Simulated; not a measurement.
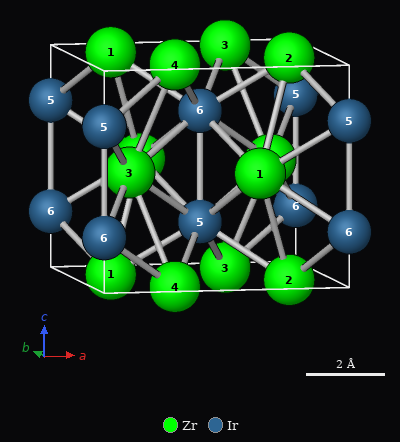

*The input geometry (ball-and-stick view of the cell 2 times as large as that of the calculation, set on its symmetry axes, seen slightly off an axis; atoms are numbered from 1 in the order of the input).*

# Single-point calculation of Zr₂Ir

The run: single-point calculation of Zr₂Ir (6 atoms in the cell). Method and program: DFT r2SCAN, scalar-relativistic, plane waves, PAW, no spin polarisation.

The structure derives from a Materials Project entry. It belongs to a series of runs on one base structure; here: the database's cell and atoms. Figures and captions count atoms from 1; the log counts them from 0 in places.

**The input**
```yaml
crystal:
  lattice:
    - [-3.25088755, 3.25088755, 2.89683748]
    - [3.25088755, -3.25088755, 2.89683748]
    - [3.25088755, 3.25088755, -2.89683748]
  atoms:
    - { symbol: Zr, position: [0.67397406, 0.17397406, 0.84794812] }
    - { symbol: Zr, position: [0.32602594, 0.82602594, 0.15205188] }
    - { symbol: Zr, position: [0.82602594, 0.67397406, 0.5] }
    - { symbol: Zr, position: [0.17397406, 0.32602594, 0.5] }
    - { symbol: Ir, position: [0.75, 0.75, 0.0] }
    - { symbol: Ir, position: [0.25, 0.25, 0.0] }
basis:
  ecutwfc: 500
kpoints:
  mp_grid: { grid: [8, 8, 8] }
hamiltonian:
  xc: r2scan
scf:
  occupations: { method: gaussian, width: 0.1 }
output:
  forces: true
  stress: true
  eigenvalues: true
  populations: true
```

Run on 2 threads of Oxide Virtual Turin-like (Zen 5), 32 GiB of memory available, shared host.

Launch command:
```bash
dft run input.yaml --threads 2 --pin off --max-ram 5120MiB --backend cpu --events-out ev --progress --plain --runs-dir out
```

**Log**
```
Engine: dft, x86_64-unknown-linux-gnu
Pseudopotentials: kind: paw
Pseudopotential: Zr, paw, valence charge 12, recommended cutoff 500 eV (meta_gga), Zr.paw
Pseudopotential: Ir, paw, valence charge 17, recommended cutoff 500 eV (meta_gga), Ir.paw
Functional definition: r2SCAN
  parameter k0 = 0.174
  parameter k1 = 0.065
  parameter a1 = 4.9479
  exchange = r2scan_x(k0 = k0, k1 = k1, a1 = a1)
  correlation = r2scan_c
Crystal: 6 atoms, lattice volume = 122.458 Å³
Basis set: ecut = 500 eV, 3095 PW (Γ), exchange–correlation on 160×160×160 points (64 copies of the dense FFT grid, shifted against one another)
Bands: 50, of which v1, the nominal top of the filled ones, is band 41 counted from 1 (40 counted from 0)
Symmetry: 16 space group operations
Space group: I4/mcm (ITA 140), of the structure as read, at distance tolerance 5.0e-5 Å
k-points: 59 of 512
Non-local potential: Zr, projectors of the file, l = 0: 3, l = 1: 2, l = 2: 2, l = 3: 2
Non-local potential: Ir, projectors of the file, l = 0: 3, l = 1: 2, l = 2: 2, l = 3: 1
PAW form: soft (Blöchl's): semilocal exchange-correlation on the pseudo side does not see the compensation charge
PAW frozen core: Zr, regenerated for the run's functional (the file was generated under x = pbe(κ = 0.804, μ = 0.2195149727645171), c = pbe(β = 0.06672455060314922))
PAW frozen core: Ir, regenerated for the run's functional (the file was generated under x = pbe(κ = 0.804, μ = 0.2195149727645171), c = pbe(β = 0.06672455060314922))
PAW one-centre angular grid: Zr, 590 points (default); XC on 160 Gauss nodes
PAW one-centre angular grid: Ir, 590 points (default); XC on 160 Gauss nodes
Initial density: superposition of atomic densities (neutral atoms: chi_scale 0, normalization atom), corrected by the library's trained network
Initial wavefunctions: pseudopotential atomic-orbital guess
Functional: x = r2scan, c = r2scan; τ floored in thin density (d = 2e-4 eV/Å³)
SCF iter   1: F=—  HF=-40681.933286 eV  |F-HF|=—  |Δ(HF+E_count)|=         —  Δρ=1.54e-2  dr2=6.02e-1  dr2_τ=1.58e-1  ethr=1.77e-3  ⟨swp⟩=4.3  Hψ=9600  notcnv=0
preconditioner: auto → Kerker (q_TF=auto, 2.552 Å⁻¹)  [metal: Δε(μ)=0.023 eV  Ē_g=4.704 eV  σ=0.100 eV  W_gap=0.13  n_scr=34 (ndim 8)  ℏωp=19.6 eV  f_vac=0.000  D(μ)=5.81/eV (n_scr^D=54)]
SCF iter   2: F=—  HF=-40681.982153 eV  |F-HF|=—  |Δ(HF+E_count)|=   4.89e-2  Δρ=6.11e-3  dr2=2.75e-2  dr2_τ=3.10e-2  ethr=7.35e-4  ⟨swp⟩=2.3  Hψ=4689  notcnv=0  defer=111
SCF iter   3: F=—  HF=-40681.989427 eV  |F-HF|=—  |Δ(HF+E_count)|=   7.27e-3  Δρ=3.43e-3  dr2=1.11e-2  dr2_τ=6.63e-4  ethr=3.35e-5  ⟨swp⟩=2.4  Hψ=5189  notcnv=0  defer=111
SCF iter   4: F=—  HF=-40681.991861 eV  |F-HF|=—  |Δ(HF+E_count)|=   2.43e-3  Δρ=6.42e-4  dr2=4.44e-4  dr2_τ=3.37e-5  ethr=1.35e-5  ⟨swp⟩=2.6  Hψ=5134  notcnv=0  defer=111
SCF iter   5: F=—  HF=-40681.992082 eV  |F-HF|=—  |Δ(HF+E_count)|=   2.20e-4  Δρ=2.20e-4  dr2=1.03e-4  dr2_τ=7.63e-6  ethr=5.41e-7  ⟨swp⟩=2.0  Hψ=3855  notcnv=0  defer=111
SCF iter   6: F=—  HF=-40681.992096 eV  |F-HF|=—  |Δ(HF+E_count)|=   1.44e-5  Δρ=3.51e-5  dr2=2.18e-6  dr2_τ=3.35e-7  ethr=1.25e-7  ⟨swp⟩=2.0  Hψ=3808  notcnv=0  defer=111
SCF iter   7: F=—  HF=-40681.992096 eV  |F-HF|=—  |Δ(HF+E_count)|=   1.63e-7  Δρ=8.99e-6  dr2=1.35e-7  dr2_τ=6.03e-9  ethr=2.66e-9  ⟨swp⟩=2.4  Hψ=5355  notcnv=0  defer=111
SCF iter   8: F=-40681.992096 eV  HF=-40681.992096 eV  |F-HF|=5.09e-10  |Δ(HF+E_count)|=   4.49e-8  Δρ=1.57e-6  dr2=4.23e-9  dr2_τ=3.21e-10  ethr=1.22e-10  ⟨swp⟩=9.1  Hψ=10313  notcnv=0
SCF 1 converged in 8 iterations: F = -40681.992096 eV  dr2 = 4.23e-9
  greatest PAW one-centre occupation: 1.000 electrons in one spin orbital (limit 2), on the Ir atom at site 5 (counted from 0), in its partial waves of l = 0
SCF converged after 8 iterations
Free energy (F): -40681.992096 eV
Harris-Foulkes:  -40681.992096 eV  (|F-HF|=5.09e-10)
Internal energy: -40681.963686 eV  (E = F + TS)
E sigma→0 (E₀):  -40681.977891 eV
Entropy (-TS):   -0.028410 eV (-4.735 meV/atom)
Fermi energy:    16.407328 eV
--- Per-component energies (eV) ---
  E_band       = -812.026869
  E_kinetic    = 2573.270872
  E_local      = -6050.250427  (includes V_loc(G=0)·N_el)
  E_nonlocal   = 465.444149
  E_hartree    = 2211.366814
  E_xc         = -1133.710833
  E_vxc        = -1512.218543  (∫ρ·V_xc dr)
  E_paw        = -30382.721868  (= ΣΔE_a)
  E_vpaw       = -802.871926  (= ΣTr[D̂ρ^β])
  E_aug_tail   = 0.000005  (compensation charges beyond the density's cutoff)
  E_vtau       = 91.868264  (kinetic-family band-sum trace: ∫τ·v_τ [+ j·A + Jᵃ·Aᵃ] dr)
  E_ewald      = -8364.069644
  E_core_change = -1.292754  (= ΣΔE_core)
  E_smearing   = -0.028410  (= −TS)
  E_closure    = 0.000000  (closes the sum)
  Σ components = -40681.992096   (vs F -40681.992096, Δ=0.00e0)
--- Forces (eV/Å), atoms counted from 1 ---
  atom   1  Zr     0.00352922     0.00352922     0.00000000
  atom   2  Zr    -0.00352922    -0.00352922     0.00000000
  atom   3  Zr     0.00352922    -0.00352922     0.00000000
  atom   4  Zr    -0.00352922     0.00352922     0.00000000
  atom   5  Ir     0.00000000    -0.00000000     0.00000000
  atom   6  Ir    -0.00000000    -0.00000000     0.00000000
  max |Σ_I F_I| component: 1.39e-17 eV/Å
--- Stress (GPa, compression-positive) ---
       -0.087317       0.000000      -0.000000
        0.000000      -0.087317       0.000000
        0.000000       0.000000      -0.535466
  P = ⅓ Tr σ = -0.2367 GPa (-2.367 kbar)
--- Band table (eV; the first three rows and the last of 59) ---
  k-point 0: bands = ["-77.7423", "-77.7319", "-34.1914", "-34.1760", "-34.1235", "-34.1222", "-34.1222", "-33.9883", "-33.9883", "-33.9741", "-33.9741", "-33.9391", "-11.7703", "-11.6458", "-11.6458", "-11.5958", "-11.5958", "-11.5483", "-11.5224", "-11.3422", "-11.3201", "-11.2386", "-11.2386", "-11.2271", "8.6798", "11.1628", "11.4960", "11.5486", "11.5486", "12.5582", "12.9193", "12.9723", "13.2247", "14.1039", "14.1039", "14.8712", "15.6892", "15.6892", "16.1648", "16.8276", "16.8276", "16.9530", "16.9530", "17.0182", "17.0431", "18.0068", "18.0572", "18.1963", "18.2075", "19.2627"]
  k-point 1: bands = ["-77.7422", "-77.7319", "-34.2164", "-34.2023", "-34.1417", "-34.1032", "-34.0948", "-33.9883", "-33.9881", "-33.9749", "-33.9490", "-33.9391", "-11.7591", "-11.6532", "-11.6496", "-11.6341", "-11.5916", "-11.5113", "-11.4997", "-11.3382", "-11.3330", "-11.2672", "-11.2388", "-11.2289", "8.8208", "11.1615", "11.5700", "11.5757", "11.6331", "12.5301", "12.9154", "12.9739", "13.0800", "14.1322", "14.2651", "14.8228", "15.5598", "15.9421", "15.9835", "16.4354", "16.6598", "16.7142", "16.8233", "17.1031", "17.2564", "18.0269", "18.0314", "18.3946", "18.4107", "19.1105"]
  k-point 2: bands = ["-77.7422", "-77.7319", "-34.2658", "-34.2376", "-34.1418", "-34.1006", "-34.0562", "-33.9883", "-33.9876", "-33.9773", "-33.9390", "-33.9001", "-11.7271", "-11.6700", "-11.6630", "-11.6589", "-11.5764", "-11.4842", "-11.4524", "-11.3813", "-11.3349", "-11.3108", "-11.2453", "-11.2344", "9.1960", "11.1942", "11.6257", "11.7523", "11.8545", "12.4687", "12.8035", "12.9618", "13.0008", "14.1893", "14.4484", "14.5868", "15.3781", "15.6271", "15.8949", "16.2685", "16.4459", "16.5587", "16.7862", "16.8906", "17.2214", "18.0394", "18.0724", "18.7656", "18.9246", "19.0329"]
  k-point 58: bands = ["-77.7422", "-77.7319", "-34.3396", "-34.2922", "-34.2922", "-34.0941", "-33.9870", "-33.9870", "-33.9564", "-33.9388", "-33.8460", "-33.8460", "-11.8214", "-11.7769", "-11.7065", "-11.5789", "-11.5587", "-11.5587", "-11.4332", "-11.3219", "-11.2961", "-11.2961", "-11.2562", "-11.2562", "10.6252", "11.9745", "11.9745", "11.9831", "12.9215", "12.9250", "13.0387", "13.1178", "13.2454", "13.5584", "13.6694", "13.6694", "14.3038", "14.3038", "15.8216", "15.9686", "15.9686", "16.1461", "16.4352", "17.8279", "17.8279", "18.6146", "18.6146", "18.6500", "18.7696", "18.9861"]
--- Löwdin populations: 6 sites ---
  site symbol       q [e]
     0     Zr     11.8737
     1     Zr     11.8737
     2     Zr     11.8737
     3     Zr     11.8737
     4     Ir     16.9018
     5     Ir     16.9018
  spilling = 0.008558 (of n_electrons = 82.000000)
```

**File populations.tsv**
```
# site	symbol	l	j	q
# orbitals = lowdin
# n_electrons = 82.000000
# spilling = 0.008558
0	Zr	0_4S	-	1.956698
0	Zr	0_5S	-	0.856329
0	Zr	1_4P	-	5.984933
0	Zr	2_4D	-	3.075696
1	Zr	0_4S	-	1.956698
1	Zr	0_5S	-	0.856329
1	Zr	1_4P	-	5.984933
1	Zr	2_4D	-	3.075696
2	Zr	0_4S	-	1.956698
2	Zr	0_5S	-	0.856329
2	Zr	1_4P	-	5.984933
2	Zr	2_4D	-	3.075696
3	Zr	0_4S	-	1.956698
3	Zr	0_5S	-	0.856329
3	Zr	1_4P	-	5.984933
3	Zr	2_4D	-	3.075696
4	Ir	0_5S	-	1.974642
4	Ir	0_6S	-	0.978840
4	Ir	1_5P	-	5.982826
4	Ir	2_5D	-	7.965505
5	Ir	0_5S	-	1.974642
5	Ir	0_6S	-	0.978840
5	Ir	1_5P	-	5.982826
5	Ir	2_5D	-	7.965505
```

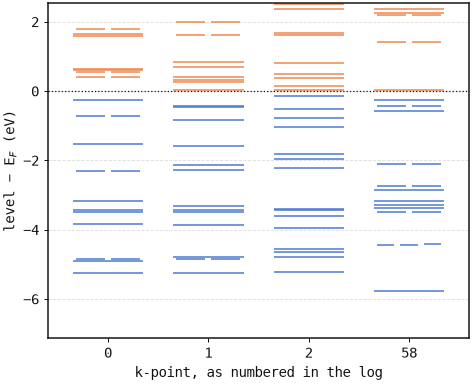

*Kohn–Sham levels near the Fermi level (dotted) at the few k-points that the log prints; levels within 0.02 eV of each other stand side by side.*

The system is metallic on the full mesh.

**Key numbers**

| quantity | value |
| --- | --- |
| outcome | converged |
| space group (tolerance 0.01 Å) | I4/mcm (140) |
| electrons treated | 82 |
| free energy | −40681.9921 eV |
| Fermi energy | 16.407 eV |
| gap on the k-point mesh | none (metallic) |
| pressure | −0.24 GPa |
| largest force (length of the vector) | 0.005 eV/Å |
| wall time | 11 s (CPU time 22 s) |
| peak memory | 0.91 GiB |

**Remarks**

Spin–orbit coupling is left out, which matters for Ir.
